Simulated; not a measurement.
# Which axis? Three views of CsSn₂Br₅

CsSn₂Br₅, tetragonal, space group I4/mcm (No. 140); a = 8.264 Å and c = 15.528 Å. Cell and atoms were relaxed with PBEsol.

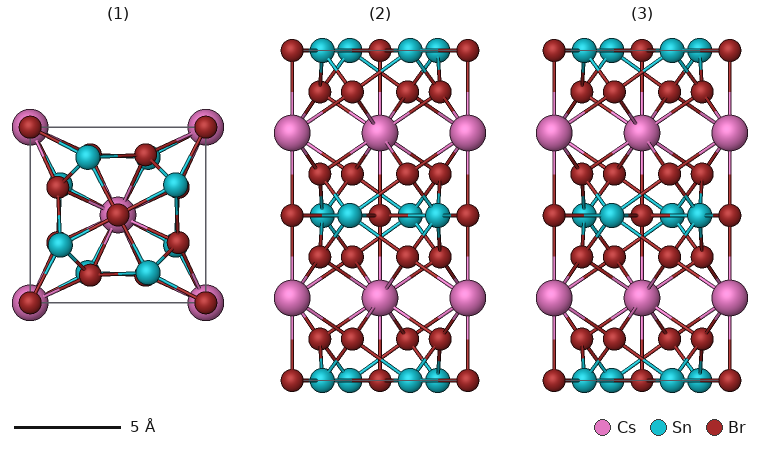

## Exercises

1. Which panel looks down c?

## Answers

1. Panel (1). Down c the outline of a tetragonal cell is a square, 8.26 Å on a side. The other two show rectangles of 8.26 by 15.53 Å.

Atoms that lie behind one another merge in such a view: the 53 balls drawn show at 43 places down a, 43 places down b and 21 places down c.

The run (cell relaxation, PBEsol, CsSn2Br5, 16 atoms, k-mesh 5×5×5, cutoff 420 eV) took 7 min on 1 thread of Arm Neoverse V1, shared host.
